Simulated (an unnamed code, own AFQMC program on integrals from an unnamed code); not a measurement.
# RuGe+ (sextet): quantum Monte Carlo beside coupled cluster, def2-SVP

Aim: compute RuGe+ (sextet) with auxiliary-field quantum Monte Carlo on the same integrals as coupled cluster, and set the energies side by side.

Computed with the unnamed code, Gaussian basis, and an in-house AFQMC program on its integrals; all values are calculated. Level: def2-SVP, frozen cores.

Plan: PBE (unrestricted); CCSD(T) on UHF; r2SCAN (unrestricted); PBE0 (unrestricted); B3LYP (unrestricted); CCSDT(Q) on UHF; wB97M-V (unrestricted); B2PLYP (unrestricted); CCSD(T) on UHF; CCSD(T) on UHF; PBE (unrestricted); r2SCAN (unrestricted); PBE0 (unrestricted); B3LYP (unrestricted); wB97M-V (unrestricted); B2PLYP (unrestricted); Phaseless AFQMC, CISD trial on UHF; Phaseless AFQMC, single-determinant trial on UHF; Free-projection AFQMC, CISD trial on UHF.

5 further runs of the same task are left out: 5 that didn't finish.

### Step 1. The system

The geometry is a PBE0/def2-TZVP stationary point (not a proven minimum) of the parent state, kept for this charge and spin. No spin-orbit coupling is included. Elements past krypton take def2 core potentials. The filled d shell of Ge may be among the frozen orbitals whatever the setting's name suggests; the logs give the count.

2 atoms, charge 1, spin multiplicity 6.

Atoms are counted from 1 here; the program's logs count them from 0.

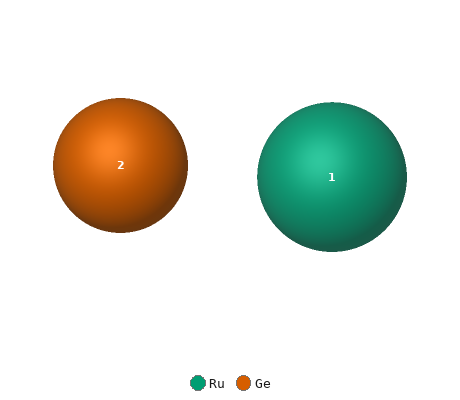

The geometry (ruthenium teal, germanium orange); atoms are numbered from 1 in the order of the file.

### Step 2. PBE (unrestricted)

Input file in.yaml:

```yaml
crystal:
  periodic: [false, false, false]
  atoms:
    - {symbol: Ru, position_ang: [0.000000, 0.000000, 0.000000]}
    - {symbol: Ge, position_ang: [0.000000, 0.000000, 2.274400]}
basis:
  gaussian: {orbitals: def2-SVP}
total_charge: 1
magnetization: {spin_polarized: true, initial_magnetization: 5}
hamiltonian: {xc: {name: PBE}}
output: {orbitals: {seedname: orbitals}}
```

Command:

```sh
$ dft run in.yaml --threads 1 --pin off --events-out ev --progress --plain --max-ram 5632MiB --backend cpu
```

Output:

```text
Functional definition: PBE
  name "PBE"
  cite "Perdew, Burke & Ernzerhof, Phys. Rev. Lett. 77, 3865 (1996) doi:10.1103/PhysRevLett.77.3865"
  parent pbe
  parameter kappa = 0.804
  parameter beta = 0.06672455060314922
  exchange = pbe_x(kappa = kappa, mu = beta*pi^2/3)
  correlation = pbe_c(beta = beta)
650 factors; their error is unknown
mean field evaluation 1: about -59059.8000 eV, gradient 4.7e1 eV
mean field evaluation 2: about -58813.7751 eV, gradient 1.4e2 eV
mean field evaluation 4: about -59061.5246 eV, gradient 4.4e1 eV
mean field evaluation 8: about -59074.1747 eV, gradient 1.2e-1 eV
mean field evaluation 16: about -59074.1354 eV, gradient 4.5e-4 eV
mean field evaluation 32: about -59074.0411 eV, gradient 1.8e-1 eV
mean field evaluation 64: about -59074.0897 eV, gradient 9.9e-1 eV
mean field evaluation 96: about -59071.5462 eV, gradient 9.1e0 eV
mean field evaluation 128: about -59073.4737 eV, gradient 4.4e0 eV
mean field evaluation 160: about -59074.0293 eV, gradient 1.0e-2 eV
mean field -59074.13540621 eV, -2170.9344342910 hartree, gradient 1.4e-6 eV, S^2 8.759453; 12 other end points of the search recorded, 0 dependent functions left out
reference -59074.13544837 eV, -2170.9344358406 hartree; 26, 21 occupied and 37, 42 virtual orbitals, 650 factors
Total energy: -59074.13544837 eV, -2170.9344358406 hartree
```

It took 15 s on 1 thread of AMD EPYC 7R13 (Zen 3), shared host; peak memory 1.6 GiB.

From the report: ⟨S²⟩ of the determinant 8.759 (pure sextet: 8.75).

### Step 3. CCSD(T) on UHF

Changes to in.yaml since step 2:

```diff
@@ -9,3 +9,2 @@
 magnetization: {spin_polarized: true, initial_magnetization: 5}
-hamiltonian: {xc: {name: PBE}}
-output: {orbitals: {seedname: orbitals}}
+correlation: {method: ccsd_t, electrons: outside_noble_gas, hamiltonian_folder: ham}
```

Command:

```sh
$ dft run in.yaml --threads 1 --pin off --events-out ev --progress --plain --max-ram 16896MiB --backend cuda --devices 0, --max-vram 18GiB
```

Output, shortened:

```text
Functional definition: HF
  name "HF"
  cite "Fock, Z. Phys. 61, 126 (1930) doi:10.1007/BF01340294"
  parent pbe
[...]
648 factors; integrals over basis functions are off by at most 6.3e-4 eV
[...]
mean field -59019.66480984 eV, -2168.9326767960 hartree, gradient 4.9e-6 eV, S^2 8.773453; 35 other end points of the search recorded, 0 dependent functions left out
determinant -59019.66480984 eV, -2168.9326767960 hartree, with singles and doubles -59024.89980969 eV, -2169.1250594920 hartree
determinant -59019.66477103 eV, -2168.9326753697 hartree, with singles and doubles -59024.89992971 eV, -2169.1250639029 hartree
determinant -59019.65967398 eV, -2168.9324880566 hartree, with singles and doubles -59024.92788845 eV, -2169.1260913676 hartree
determinant -59019.50696632 eV, -2168.9268761535 hartree, with singles and doubles -59024.73933190 eV, -2169.1191620419 hartree
[...]
determinant -59019.66477103 eV, -2168.9326753697 hartree, with singles and doubles -59024.91638027 eV, -2169.1256684497 hartree
determinant -59019.65967398 eV, -2168.9324880566 hartree, with singles and doubles -59024.93177337 eV, -2169.1262341357 hartree
determinant -59019.50696632 eV, -2168.9268761535 hartree, with singles and doubles -59024.77596777 eV, -2169.1205083855 hartree
determinant -59019.36165616 eV, -2168.9215361036 hartree, with singles and doubles -59024.56020228 eV, -2169.1125791499 hartree
18 core orbitals not correlated: weight in the atoms' cores, before any rotation towards them, 0.999 or more for the frozen orbitals, at most 0.000 for the correlated occupied ones
reference -59019.65967403 eV, -2168.9324880584 hartree; 8, 3 occupied and 37, 42 virtual orbitals, 648 factors
second order -4.72174409 eV of doubles, -0.00000000 eV of singles
cycle   1  -5.27209841 eV  change    9.8e-7 eV  update   2.9e-6
perturbative correction -0.22826021 eV, -0.0083884080 hartree
Total energy: -59025.16003265 eV, -2169.1346225095 hartree
```

Run time: 34 s. Hardware: 1 × NVIDIA H100 80GB HBM3 with 1 thread of AMD EPYC 7R13 (Zen 3), shared host; peak host memory 1.6 GiB.

From the report: ⟨S²⟩ of the determinant 8.775 (pure sextet: 8.75); correlation -5.5004 eV; T1 0.036; largest double amplitude 0.06.

This run also writes the integrals to the folder ham.

### Step 4. r2SCAN (unrestricted)

Changes to in.yaml since step 3:

```diff
@@ -9,2 +9,2 @@
 magnetization: {spin_polarized: true, initial_magnetization: 5}
-correlation: {method: ccsd_t, electrons: outside_noble_gas, hamiltonian_folder: ham}
+hamiltonian: {xc: {name: r2SCAN}}
```

Command:

```sh
$ dft run in.yaml --threads 1 --pin off --events-out ev --progress --plain --max-ram 5632MiB --backend cpu
```

Output, shortened:

```text
Functional definition: r2SCAN
  name "r2SCAN"
  cite "Furness, Kaplan, Ning, Perdew & Sun, J. Phys. Chem. Lett. 11, 8208 (2020) doi:10.1021/acs.jpclett.0c02405"
  cite "Furness, Kaplan, Ning, Perdew & Sun, J. Phys. Chem. Lett. 11, 9248 (2020) doi:10.1021/acs.jpclett.0c03077"
  parent r2scan
[...]
650 factors; their error is unknown
[...]
mean field -59083.10971104 eV, -2171.2642339104 hartree, gradient 7.0e-6 eV, S^2 8.774133; 12 other end points of the search recorded, 0 dependent functions left out
reference -59083.10972782 eV, -2171.2642345272 hartree; 26, 21 occupied and 37, 42 virtual orbitals, 650 factors
Total energy: -59083.10972782 eV, -2171.2642345272 hartree
```

It took 28 s on 1 thread of AMD EPYC 7R13 (Zen 3), shared host; peak memory 1.6 GiB.

From the report: ⟨S²⟩ of the determinant 8.774 (pure sextet: 8.75).

### Step 5. PBE0 (unrestricted)

Changes to in.yaml since step 4:

```diff
@@ -9,2 +9,3 @@
 magnetization: {spin_polarized: true, initial_magnetization: 5}
-hamiltonian: {xc: {name: r2SCAN}}
+hamiltonian: {xc: {name: PBE0}}
+output: {orbitals: {seedname: orbitals}}
```

Launched as before.

Output, shortened:

```text
Functional definition: PBE0
  name "PBE0"
  cite "Adamo & Barone, J. Chem. Phys. 110, 6158 (1999) doi:10.1063/1.478522"
  cite "Perdew, Burke & Ernzerhof, Phys. Rev. Lett. 77, 3865 (1996) doi:10.1103/PhysRevLett.77.3865"
  parent pbe
[...]
648 factors; integrals over basis functions are off by at most 6.3e-4 eV
[...]
mean field -59074.79144229 eV, -2170.9585431723 hartree, gradient 1.9e-6 eV, S^2 8.763121; 3 other end points of the search recorded, 0 dependent functions left out
reference -59074.79147434 eV, -2170.9585443500 hartree; 26, 21 occupied and 37, 42 virtual orbitals, 648 factors
Total energy: -59074.79147434 eV, -2170.9585443500 hartree
```

It took 5.5 s on 1 thread of AMD EPYC 7R13 (Zen 3), shared host; peak memory 1.6 GiB.

From the report: ⟨S²⟩ of the determinant 8.763 (pure sextet: 8.75).

### Step 6. B3LYP (unrestricted)

Changes to in.yaml since step 5:

```diff
@@ -9,3 +9,2 @@
 magnetization: {spin_polarized: true, initial_magnetization: 5}
-hamiltonian: {xc: {name: PBE0}}
-output: {orbitals: {seedname: orbitals}}
+hamiltonian: {xc: {name: B3LYP}}
```

Same command.

Output, shortened:

```text
Functional definition: B3LYP
  name "B3LYP"
  cite "Stephens, Devlin, Chabalowski & Frisch, J. Phys. Chem. 98, 11623 (1994) doi:10.1021/j100096a001"
  cite "Becke, Phys. Rev. A 38, 3098 (1988) doi:10.1103/PhysRevA.38.3098"
  cite "Lee, Yang & Parr, Phys. Rev. B 37, 785 (1988) doi:10.1103/PhysRevB.37.785"
  cite "Vosko, Wilk & Nusair, Can. J. Phys. 58, 1200 (1980) doi:10.1139/p80-159"
[...]
648 factors; integrals over basis functions are off by at most 6.3e-4 eV
[...]
mean field -59084.17602323 eV, -2171.3034201608 hartree, gradient 2.8e-6 eV, S^2 8.762592; 5 other end points of the search recorded, 0 dependent functions left out
reference -59084.17621980 eV, -2171.3034273846 hartree; 26, 21 occupied and 37, 42 virtual orbitals, 648 factors
Total energy: -59084.17621980 eV, -2171.3034273846 hartree
```

Run time: 8 s. Hardware: 1 thread of AMD EPYC 7R13 (Zen 3), shared host; peak memory 1.6 GiB.

From the report: ⟨S²⟩ of the determinant 8.763 (pure sextet: 8.75).

### Step 7. CCSDT(Q) on UHF

Changes to in.yaml since step 6:

```diff
@@ -9,2 +9,2 @@
 magnetization: {spin_polarized: true, initial_magnetization: 5}
-hamiltonian: {xc: {name: B3LYP}}
+correlation: {method: ccsdt_q, electrons: outside_noble_gas}
```

Command:

```sh
$ dft run in.yaml --threads 1 --pin off --events-out ev --progress --plain --max-ram 16896MiB --backend cuda --devices 0, --max-vram 18GiB
```

Output, shortened:

```text
Functional definition: HF
  name "HF"
  cite "Fock, Z. Phys. 61, 126 (1930) doi:10.1007/BF01340294"
  parent pbe
[...]
1046 factors; integrals over basis functions are off by at most 1.2e-7 eV
[...]
mean field -59019.66495450 eV, -2168.9326821120 hartree, gradient 7.3e-10 eV, S^2 8.773453; 31 other end points of the search recorded, 0 dependent functions left out
determinant -59019.66495450 eV, -2168.9326821120 hartree, with singles and doubles -59024.89993525 eV, -2169.1250641064 hartree
determinant -59019.66491568 eV, -2168.9326806855 hartree, with singles and doubles -59024.90005524 eV, -2169.1250685160 hartree
determinant -59019.65981936 eV, -2168.9324933992 hartree, with singles and doubles -59024.92801237 eV, -2169.1260959216 hartree
determinant -59019.50710862 eV, -2168.9268813832 hartree, with singles and doubles -59024.73945551 eV, -2169.1191665846 hartree
[...]
determinant -59019.65981936 eV, -2168.9324933992 hartree, with singles and doubles -59024.93189713 eV, -2169.1262386836 hartree
determinant -59019.50710862 eV, -2168.9268813832 hartree, with singles and doubles -59024.77608953 eV, -2169.1205128601 hartree
determinant -59019.36180069 eV, -2168.9215414150 hartree, with singles and doubles -59024.56032744 eV, -2169.1125837496 hartree
18 core orbitals not correlated: weight in the atoms' cores, before any rotation towards them, 0.999 or more for the frozen orbitals, at most 0.000 for the correlated occupied ones
reference -59019.65981936 eV, -2168.9324933992 hartree; 8, 3 occupied and 37, 42 virtual orbitals, 1046 factors
second order -4.72172710 eV of doubles, -0.00000000 eV of singles
cycle   1  -4.96728806 eV  change   -2.5e-1 eV  update   1.0e-1
[...]
cycle  33  -5.54977197 eV  change    4.4e-7 eV  update   1.2e-6
perturbative correction -0.01470103 eV, -0.0005402528 hartree
Total energy: -59025.22429236 eV, -2169.1369840102 hartree
```

Run time: 41 s. Hardware: 1 × NVIDIA H100 80GB HBM3 with 1 thread of AMD EPYC 7R13 (Zen 3), shared host; peak host memory 1.6 GiB.

From the report: ⟨S²⟩ of the determinant 8.775 (pure sextet: 8.75); correlation -5.5645 eV; T1 0.040; largest double amplitude 0.10.

### Step 8. wB97M-V (unrestricted)

Changes to in.yaml since step 7:

```diff
@@ -9,2 +9,3 @@
 magnetization: {spin_polarized: true, initial_magnetization: 5}
-correlation: {method: ccsdt_q, electrons: outside_noble_gas}
+hamiltonian: {xc: {name: wB97M-V}}
+output: {orbitals: {seedname: orbitals}}
```

Command:

```sh
$ dft run in.yaml --threads 1 --pin off --events-out ev --progress --plain --max-ram 5632MiB --backend cpu
```

Output, shortened:

```text
Functional definition: wB97M-V
  name "wB97M-V"
  cite "Mardirossian & Head-Gordon, J. Chem. Phys. 144, 214110 (2016) doi:10.1063/1.4952647"
  cite "Becke, J. Chem. Phys. 107, 8554 (1997) doi:10.1063/1.475007"
  cite "Vydrov & Van Voorhis, J. Chem. Phys. 133, 244103 (2010) doi:10.1063/1.3521275"
  # Of w^i u^j: cxij and so on, Table III.
[...]
  gx(w, u) = 1 - cx + cx01*u + cx10*w
  gss(w, u) = css00 + css04*u^4 + css10*w + css20*w^2 + css43*w^4*u^3
  gos(w, u) = cos00 + cos10*w + (cos20 + cos21*u)*w^2 + (cos60 + cos61*u)*w^6
[...]
      + integral(e_c_pw_mod_opposite_spin*gos(b97_w_opposite, b97_u_opposite)) + vv10(b, c)
648 factors; integrals over basis functions are off by at most 6.3e-4 eV
161 factors; integrals over basis functions are off by at most 1.5e-5 eV
[...]
mean field -59076.68887364 eV, -2171.0282724883 hartree, gradient 9.9e-7 eV, S^2 8.764555; 3 other end points of the search recorded, 0 dependent functions left out
reference -59076.68891500 eV, -2171.0282740083 hartree; 26, 21 occupied and 37, 42 virtual orbitals, 648 factors
Total energy: -59076.68891500 eV, -2171.0282740083 hartree
```

Wall time 21 s (1 thread of AMD EPYC 7R13 (Zen 3), shared host); peak memory 1.6 GiB.

From the report: ⟨S²⟩ of the determinant 8.765 (pure sextet: 8.75).

### Step 9. B2PLYP (unrestricted)

Changes to in.yaml since step 8:

```diff
@@ -9,3 +9,3 @@
 magnetization: {spin_polarized: true, initial_magnetization: 5}
-hamiltonian: {xc: {name: wB97M-V}}
-output: {orbitals: {seedname: orbitals}}
+hamiltonian: {xc: {name: B2PLYP}}
+correlation: {electrons: outside_noble_gas}
```

The command is unchanged.

Output, shortened:

```text
Functional definition: B2PLYP
  name "B2PLYP"
  cite "Grimme, J. Chem. Phys. 124, 034108 (2006) doi:10.1063/1.2148954"
  cite "Becke, Phys. Rev. A 38, 3098 (1988) doi:10.1103/PhysRevA.38.3098"
  cite "Lee, Yang & Parr, Phys. Rev. B 37, 785 (1988) doi:10.1103/PhysRevB.37.785"
[...]
648 factors; integrals over basis functions are off by at most 6.3e-4 eV
[...]
mean field -59063.60558487 eV, -2170.5474704941 hartree, gradient 1.1e-7 eV, S^2 8.768033; 8 other end points of the search recorded, 0 dependent functions left out
18 core orbitals not correlated: weight in the atoms' cores, before any rotation towards them, 1.000 or more for the frozen orbitals, at most 0.000 for the correlated occupied ones
reference -59063.60570851 eV, -2170.5474750378 hartree; 8, 3 occupied and 37, 42 virtual orbitals, 648 factors
second order -6.13451590 eV of doubles, -0.00000000 eV of singles
Total energy: -59065.26202780 eV, -2170.6083436491 hartree
```

It took 22 s on 1 thread of AMD EPYC 7R13 (Zen 3), shared host; peak memory 1.6 GiB.

From the report: ⟨S²⟩ of the determinant 8.768 (pure sextet: 8.75).

### Step 10. CCSD(T) on UHF

Input file in.yaml:

```yaml
crystal:
  periodic: [false, false, false]
  atoms:
    - {symbol: Ru, position_ang: [0.000000, 0.000000, 0.000000]}
    - {symbol: Ge, position_ang: [0.000000, 0.000000, 2.274400]}
basis:
  gaussian: {orbitals: def2-TZVPP}
total_charge: 1
magnetization: {spin_polarized: true, initial_magnetization: 5}
correlation: {method: ccsd_t, electrons: outside_noble_gas}
```

Command:

```sh
$ dft run in.yaml --threads 1 --pin off --events-out ev --progress --plain --max-ram 16896MiB --backend cuda --devices 0, --max-vram 18GiB
```

Output, shortened:

```text
Functional definition: HF
  name "HF"
  cite "Fock, Z. Phys. 61, 126 (1930) doi:10.1007/BF01340294"
  parent pbe
[...]
721 factors; integrals over basis functions are off by at most 1.2e-3 eV
[...]
mean field -59027.57416876 eV, -2169.2233403750 hartree, gradient 2.2e-10 eV, S^2 8.773726; 33 other end points of the search recorded, 0 dependent functions left out
determinant -59027.57416876 eV, -2169.2233403750 hartree, with singles and doubles -59034.71772884 eV, -2169.4858613658 hartree
determinant -59027.57410121 eV, -2169.2233378928 hartree, with singles and doubles -59034.71845841 eV, -2169.4858881771 hartree
determinant -59027.56464224 eV, -2169.2229902818 hartree, with singles and doubles -59034.74571578 eV, -2169.4868898672 hartree
determinant -59027.44834238 eV, -2169.2187163410 hartree, with singles and doubles -59034.56908480 eV, -2169.4803987983 hartree
[...]
determinant -59027.57410121 eV, -2169.2233378928 hartree, with singles and doubles -59034.64105861 eV, -2169.4830437869 hartree
determinant -59027.56464224 eV, -2169.2229902818 hartree, with singles and doubles -59034.66178441 eV, -2169.4838054461 hartree
determinant -59027.44834238 eV, -2169.2187163410 hartree, with singles and doubles -59034.50716759 eV, -2169.4781233826 hartree
determinant -59027.29775252 eV, -2169.2131822658 hartree, with singles and doubles -59034.31074529 eV, -2169.4709049965 hartree
18 core orbitals not correlated: weight in the atoms' cores, before any rotation towards them, 0.999 or more for the frozen orbitals, at most 0.000 for the correlated occupied ones
reference -59027.56464224 eV, -2169.2229902818 hartree; 8, 3 occupied and 78, 83 virtual orbitals, 721 factors
second order -6.77029842 eV of doubles, -0.00000000 eV of singles
cycle   1  -7.09714204 eV  change    1.3e-7 eV  update   3.0e-6
perturbative correction -0.36404241 eV, -0.0133783120 hartree
Total energy: -59035.02582669 eV, -2169.4971837533 hartree
```

Wall time 36 s (1 × NVIDIA H100 80GB HBM3 with 1 thread of AMD EPYC 7R13 (Zen 3), shared host); peak host memory 1.6 GiB.

From the report: ⟨S²⟩ of the determinant 8.775 (pure sextet: 8.75); correlation -7.4612 eV; T1 0.034; largest double amplitude 0.05.

### Step 11. CCSD(T) on UHF

Changes to in.yaml since step 10:

```diff
@@ -6,3 +6,3 @@
 basis:
-  gaussian: {orbitals: def2-TZVPP}
+  gaussian: {orbitals: "def2-QZVPP.json"}
 total_charge: 1
```

Launched as before.

Output, shortened:

```text
Functional definition: HF
  name "HF"
  cite "Fock, Z. Phys. 61, 126 (1930) doi:10.1007/BF01340294"
  parent pbe
[...]
1221 factors; integrals over basis functions are off by at most 1.0e-3 eV
[...]
mean field -59028.77194946 eV, -2169.2673580041 hartree, gradient 2.1e-6 eV, S^2 8.773974; 36 other end points of the search recorded, 0 dependent functions left out
determinant -59028.77194946 eV, -2169.2673580041 hartree, with singles and doubles -59036.33292402 eV, -2169.5452186940 hartree
determinant -59028.77187117 eV, -2169.2673551269 hartree, with singles and doubles -59036.33313384 eV, -2169.5452264048 hartree
determinant -59028.75969457 eV, -2169.2669076449 hartree, with singles and doubles -59036.36071920 eV, -2169.5462401479 hartree
determinant -59028.65389784 eV, -2169.2630196868 hartree, with singles and doubles -59036.18738629 eV, -2169.5398702811 hartree
[...]
determinant -59028.77187117 eV, -2169.2673551269 hartree, with singles and doubles -59036.21594603 eV, -2169.5409198322 hartree
determinant -59028.75969457 eV, -2169.2669076449 hartree, with singles and doubles -59036.23907827 eV, -2169.5417699263 hartree
determinant -59028.65389784 eV, -2169.2630196868 hartree, with singles and doubles -59036.07387628 eV, -2169.5356988653 hartree
determinant -59028.50153385 eV, -2169.2574204136 hartree, with singles and doubles -59035.88193118 eV, -2169.5286450128 hartree
18 core orbitals not correlated: weight in the atoms' cores, before any rotation towards them, 0.999 or more for the frozen orbitals, at most 0.000 for the correlated occupied ones
reference -59028.75969457 eV, -2169.2669076449 hartree; 8, 3 occupied and 151, 156 virtual orbitals, 1221 factors
second order -7.22549342 eV of doubles, -0.00000000 eV of singles
cycle   1  -7.47938304 eV  change    6.6e-7 eV  update   3.2e-6
perturbative correction -0.42315887 eV, -0.0155508016 hartree
Total energy: -59036.66223647 eV, -2169.5573207034 hartree
```

Wall time 82 s (1 × NVIDIA H100 80GB HBM3 with 1 thread of AMD EPYC 7R13 (Zen 3), shared host); peak host memory 1.6 GiB.

From the report: ⟨S²⟩ of the determinant 8.776 (pure sextet: 8.75); correlation -7.9025 eV; T1 0.034; largest double amplitude 0.05.

### Step 12. PBE (unrestricted)

Input file in.yaml:

```yaml
crystal:
  periodic: [false, false, false]
  atoms:
    - {symbol: Ru, position_ang: [0.000000, 0.000000, 0.000000]}
    - {symbol: Ge, position_ang: [0.000000, 0.000000, 2.274400]}
basis:
  gaussian: {orbitals: def2-TZVP}
total_charge: 1
magnetization: {spin_polarized: true, initial_magnetization: 5}
hamiltonian: {xc: {name: PBE}}
output: {orbitals: {seedname: orbitals}}
```

Command:

```sh
$ dft run in.yaml --threads 1 --pin off --events-out ev --progress --plain --max-ram 5632MiB --backend cpu
```

Output, shortened:

```text
Functional definition: PBE
  name "PBE"
  cite "Perdew, Burke & Ernzerhof, Phys. Rev. Lett. 77, 3865 (1996) doi:10.1103/PhysRevLett.77.3865"
  parent pbe
[...]
712 factors; their error is unknown
[...]
mean field -59081.98940190 eV, -2171.2230633092 hartree, gradient 3.6e-6 eV, S^2 8.759950; 12 other end points of the search recorded, 0 dependent functions left out
reference -59081.98944598 eV, -2171.2230649291 hartree; 26, 21 occupied and 62, 67 virtual orbitals, 712 factors
Total energy: -59081.98944598 eV, -2171.2230649291 hartree
```

Wall time 19 s (1 thread of AMD EPYC 7R13 (Zen 3), shared host); peak memory 1.6 GiB.

From the report: ⟨S²⟩ of the determinant 8.760 (pure sextet: 8.75).

(Part 1 of 2 ends here.)
